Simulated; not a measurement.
Input file:

```
crystal:
  lattice:
    - [-0.0915486915, 1.962458552, 1.9167332677]
    - [1.8709098605, 0.0, 1.8251845763]
    - [1.962458552, 1.962458552, -0.0915486915]
  atoms:
    - { symbol: Al, position: [0.0, 0.0, 0.0] }
basis:
  ecutwfc: 420
kpoints:
  mp_grid: { grid: [20, 20, 20] }
hamiltonian:
  xc: lda
  pseudopotentials: { kind: paw, paw: { folder: soft_1 } }
  dispersion: d3bj
scf:
  occupations: { method: gaussian, width: 0.15 }
output:
  forces: true
  stress: true
  eigenvalues: true
  write_density: true
  write_potential: true
  elf: true
  volumetric_format: npy
```

Launched as:

```sh
dft run input.yaml --threads 1 --pin off --max-ram 2048MiB --backend cpu --events-out ev --progress --plain --runs-dir out
```

Below, planes, directions and counts refer to the conventional cell (a = 3.84 Å, b = 3.92 Å, c = 2.61 Å, α = 90.00°, β = 131.56°, γ = 90.00°).

Space group C2/m; changed on purpose from its base cell (engineering shear strain xz -0.0933, normal strain along z -0.0233); computed pressure about 4 GPa in this cell; computed without spin polarisation; PAW files of the earlier set (soft_1).

Level of theory: DFT LDA+D3(BJ), scalar-relativistic, plane waves, PAW.

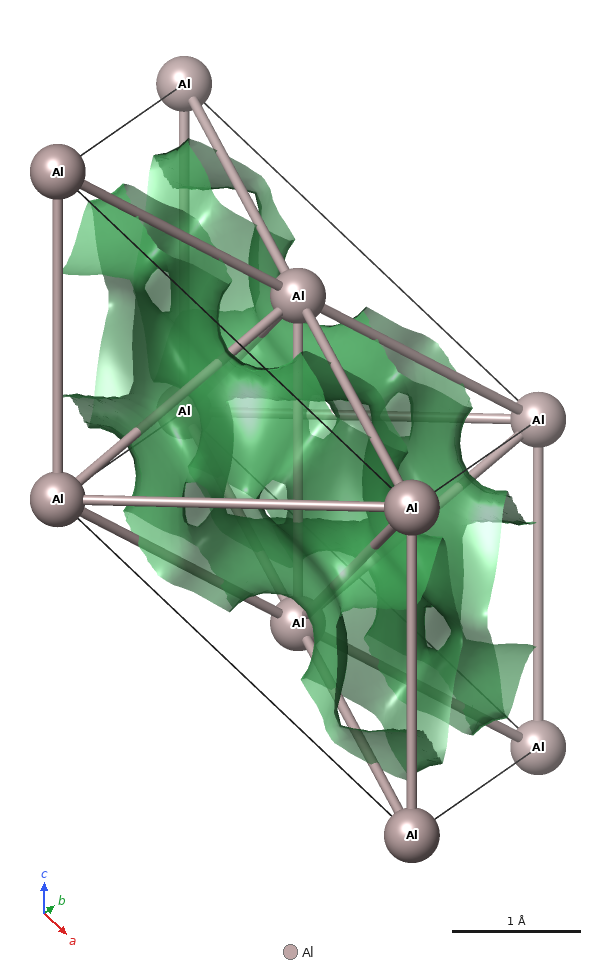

Al. Isosurface of the electron localisation function at 0.55 (green), seen slightly off an axis. Only the valence region is drawn (cores and ρ < 0.01 e/Å³ removed). Sticks mark near contacts.

Identify the bonds, lone pairs and shells in this picture.

The ELF exceeds this value in one network that runs through the whole crystal, counted in one cell of 2 atoms. Regions shared between cells count once. There are no localised bonds or lone pairs at this value. Along the contacts the grid gives the following. Al–Al (2.61 Å): the ELF peaks at about 0.75 between the atoms. Al–Al (2.74 Å): the ELF peaks at about 0.65 between the atoms.

Does the calculation make it a metal, or give it a gap?

It is metallic or semimetallic at this level of theory: no gap opens.

Time and hardware: the LDA+D3(BJ) single point behind this took 32 s of wall time on one thread of Arm Neoverse N1, with a peak memory of 0.5 GiB. The host was shared with other jobs. The program was a development build.
